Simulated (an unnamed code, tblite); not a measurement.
# The cluster Cd₇H₂₀S₇: spin states and exact exchange

Aim: set other spin states of the cluster Cd₇H₂₀S₇ against its singlet, on many levels of theory.

Program: unnamed code, Gaussian basis. Level of theory: as each input shows. These are calculated values, not measurements.

Plan: triplet, at the geometry of the singlet (GFN1-xTB, GFN2-xTB, PBE0-D4/def2-TZVP, PBE-D4/def2-TZVP); the singlet's energies come from earlier runs.

1 further run of the same task is left out (set aside as unsound or not needed).

### Step 1. The structure

The geometry is that of the singlet, from an earlier relaxation (PBE-D4/def2-SVP).

34 atoms, charge 0, spin multiplicity 1.

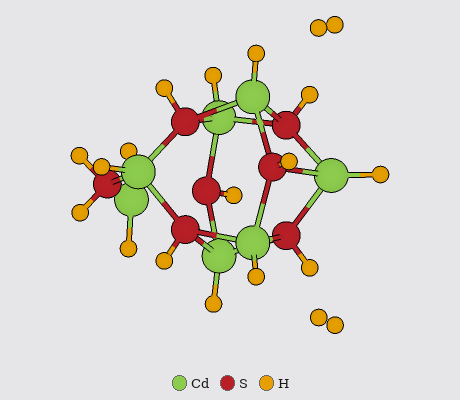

The geometry (cadmium green, sulfur red, hydrogen amber).

Cd takes a core potential in the def2 sets. No spin-orbit coupling is included.

### Step 2. Triplet at the fixed geometry, GFN1-xTB

Tight binding, by tblite at 300 K electronic temperature and without a spin-polarisation term:

```python
tblite.interface.Calculator('GFN1-xTB', numbers, positions, charge=0, uhf=2).singlepoint()
```

Energy -1160.2614 eV.

### Step 3. Triplet at the fixed geometry, GFN2-xTB

Tight binding, by tblite at 300 K electronic temperature and without a spin-polarisation term:

```python
tblite.interface.Calculator('GFN2-xTB', numbers, positions, charge=0, uhf=2).singlepoint()
```

Energy -1010.1414 eV.

### Step 4. Triplet at the fixed geometry, PBE0-D4/def2-TZVP

Input file in.yaml:

```yaml
crystal:
  periodic: [false, false, false]
  atoms:
    - {symbol: Cd, position_ang: [0.017069, -4.892541, -2.121319]}
    - {symbol: S, position_ang: [-0.022214, -4.085962, 1.015567]}
    - {symbol: S, position_ang: [-0.007701, -1.841803, -1.911324]}
    - {symbol: Cd, position_ang: [-2.402862, -1.027555, -1.344018]}
    - {symbol: Cd, position_ang: [-0.004909, -1.819396, 2.905433]}
    - {symbol: S, position_ang: [-1.870341, -0.827994, 1.370555]}
    - {symbol: S, position_ang: [-1.910728, 1.666934, -1.232721]}
    - {symbol: Cd, position_ang: [-2.526236, 1.815167, 1.369354]}
    - {symbol: Cd, position_ang: [2.388775, -1.039769, -1.349930]}
    - {symbol: S, position_ang: [1.859252, -0.842642, 1.363997]}
    - {symbol: S, position_ang: [1.913131, 1.659103, -1.232873]}
    - {symbol: Cd, position_ang: [0.006642, 3.542927, -1.029485]}
    - {symbol: Cd, position_ang: [2.529045, 1.800532, 1.368595]}
    - {symbol: S, position_ang: [0.003777, 2.691274, 1.568784]}
    - {symbol: H, position_ang: [-1.671399, -5.044205, -2.204001]}
    - {symbol: H, position_ang: [1.711177, -5.010235, -2.113103]}
    - {symbol: H, position_ang: [-0.997052, -4.888144, 1.530711]}
    - {symbol: H, position_ang: [0.972070, -4.884053, 1.498831]}
    - {symbol: H, position_ang: [-0.007030, -1.509420, -3.232315]}
    - {symbol: H, position_ang: [-3.961128, -1.508130, -1.810231]}
    - {symbol: H, position_ang: [-0.001299, -2.364701, 4.507700]}
    - {symbol: H, position_ang: [-2.995659, -1.319246, 1.959711]}
    - {symbol: H, position_ang: [-2.994499, 2.281950, -1.782000]}
    - {symbol: H, position_ang: [-5.192298, 3.716073, -0.994124]}
    - {symbol: H, position_ang: [-5.004313, 3.471874, -0.289295]}
    - {symbol: H, position_ang: [-3.860879, 2.425614, 2.219395]}
    - {symbol: H, position_ang: [3.942686, -1.525935, -1.824056]}
    - {symbol: H, position_ang: [2.982339, -1.343625, 1.949397]}
    - {symbol: H, position_ang: [2.999700, 2.268265, -1.783093]}
    - {symbol: H, position_ang: [5.206943, 3.691684, -0.996884]}
    - {symbol: H, position_ang: [0.008219, 5.105418, -1.683309]}
    - {symbol: H, position_ang: [3.865321, 2.403272, 2.221575]}
    - {symbol: H, position_ang: [5.017451, 3.448312, -0.292152]}
    - {symbol: H, position_ang: [0.006970, 3.786956, 2.376630]}
basis:
  gaussian: {orbitals: def2-TZVP, fitting: {mean_field: def2-universal-jkfit}}
magnetization: {spin_polarized: true, initial_magnetization: 2}
hamiltonian: {xc: pbe0, dispersion: d4}
scf: {omitted_lower_state_checks: [starts]}
output: {orbitals: {seedname: orbitals}}
```

On the command line:

```sh
dft run in.yaml --threads 2 --pin off --events-out ev --progress --plain --max-ram 32768MiB --backend cuda --devices 0, --max-vram 18GiB
```

Log:

```text
Functional definition: PBE0
  name "PBE0"
  cite "Adamo & Barone, J. Chem. Phys. 110, 6158 (1999) doi:10.1063/1.478522"
  cite "Perdew, Burke & Ernzerhof, Phys. Rev. Lett. 77, 3865 (1996) doi:10.1103/PhysRevLett.77.3865"
  parent pbe
  parameter a = 0.25
  parameter kappa = 0.804
  parameter beta = 0.06672455060314922
  exchange = (1 - a)*pbe_x(kappa = kappa, mu = beta*pi^2/3) + a*exact_x
  correlation = pbe_c(beta = beta)
these checks for a lower state are left out or cut short: starts
3041 factors; integrals over basis functions are off by at most 5.5e-1 eV
mean field evaluation 1: about -108095.6342 eV, gradient 4.1e1 eV
mean field evaluation 2: about -108093.8592 eV, gradient 5.1e1 eV
mean field evaluation 4: about -108102.6946 eV, gradient 7.3e0 eV
mean field evaluation 8: about -108103.0865 eV, gradient 3.6e-1 eV
mean field evaluation 16: about -108103.1068 eV, gradient 4.3e-2 eV
mean field evaluation 32: about -108103.1266 eV, gradient 2.6e-5 eV
mean field -108103.12664772 eV, -3972.7166293725 hartree, gradient 6.9e-6 eV, S^2 2.010361; 0 other end points of the search recorded, 0 dependent functions left out
reference -108103.12673918 eV, -3972.7166327338 hartree; 137, 135 occupied and 522, 524 virtual orbitals, 3041 factors
Total energy: -108105.02113629 eV, -3972.7862505436 hartree
Checks for a lower state left out: starts
```

It took 32 s on 1 × H100 (card shared with other runs) with 2 threads of AMD EPYC 7R13, shared host; peak host memory 1.4 GiB.

HOMO -2.65 eV, LUMO -6.15 eV (over both spins; with the spin held, an empty level of the minority spin lies below the top filled one); ⟨S²⟩ 2.010 (pure: 2.00).

### Step 5. Triplet at the fixed geometry, PBE-D4/def2-TZVP

start.molden holds the orbitals of an earlier run on this state, given as this run's starting guess.

in.yaml: that of step 4 with these lines changed.

```diff
@@ -38,5 +38,5 @@
 basis:
-  gaussian: {orbitals: def2-TZVP, fitting: {mean_field: def2-universal-jkfit}}
+  gaussian: {orbitals: def2-TZVP, fitting: {mean_field: def2-universal-jkfit}, initial_orbitals: start.molden}
 magnetization: {spin_polarized: true, initial_magnetization: 2}
-hamiltonian: {xc: pbe0, dispersion: d4}
+hamiltonian: {xc: pbe, dispersion: d4}
 scf: {omitted_lower_state_checks: [starts]}
```

The command is unchanged.

Log:

```text
Functional definition: PBE
  name "PBE"
  cite "Perdew, Burke & Ernzerhof, Phys. Rev. Lett. 77, 3865 (1996) doi:10.1103/PhysRevLett.77.3865"
  parent pbe
  parameter kappa = 0.804
  parameter beta = 0.06672455060314922
  exchange = pbe_x(kappa = kappa, mu = beta*pi^2/3)
  correlation = pbe_c(beta = beta)
these checks for a lower state are left out or cut short: starts
3041 factors; integrals over basis functions are off by at most 5.5e-1 eV
mean field evaluation 1: about -108098.2573 eV, gradient 1.6e1 eV
mean field evaluation 2: about -108098.8610 eV, gradient 8.1e-1 eV
mean field evaluation 4: about -108099.0058 eV, gradient 1.9e-1 eV
mean field evaluation 8: about -108099.0084 eV, gradient 3.3e-3 eV
mean field evaluation 16: about -108099.0084 eV, gradient 1.3e-5 eV
mean field -108099.00843561 eV, -3972.5652878690 hartree, gradient 3.9e-6 eV, S^2 2.003385; 0 other end points of the search recorded, 0 dependent functions left out
reference -108099.00855863 eV, -3972.5652923900 hartree; 137, 135 occupied and 522, 524 virtual orbitals, 3041 factors
Total energy: -108101.08987065 eV, -3972.6417791958 hartree
Checks for a lower state left out: starts
```

It took 23 s on 1 × H100 (card shared with other runs) with 2 threads of AMD EPYC 7R13, shared host; peak host memory 1.3 GiB.

From the report: HOMO -2.32 eV, LUMO -6.23 eV (over both spins; with the spin held, an empty level of the minority spin lies below the top filled one); ⟨S²⟩ 2.003 (pure: 2.00).

### Step 6. Triplet less singlet, vertical

The singlet's energies are those of its earlier runs, whose logs aren't repeated here.

| level | triplet less singlet, vertical (eV) | time |
| --- | --- | --- |
| GFN1-xTB | +3.772 | – |
| GFN2-xTB | +4.617 | – |
| PBE-D4/def2-TZVP | +3.967 | 35 s |
| PBE0-D4/def2-TZVP | +4.869 | 42 s |

Times add the two runs. Tight binding without a spin term can't rank spin states.

### Step 7. Summary of results

| quantity | value |
| --- | --- |
| triplet less singlet, vertical, functionals in def2-TZVP | +3.967 (PBE-D4) to +4.869 eV (PBE0-D4) |

In words: All functionals put the triplet above the singlet, over a spread of 0.902 eV. The checks for a lower triplet were left out, so another state of that spin may lie lower. These are electronic energies, without zero-point motion, entropy or surroundings.
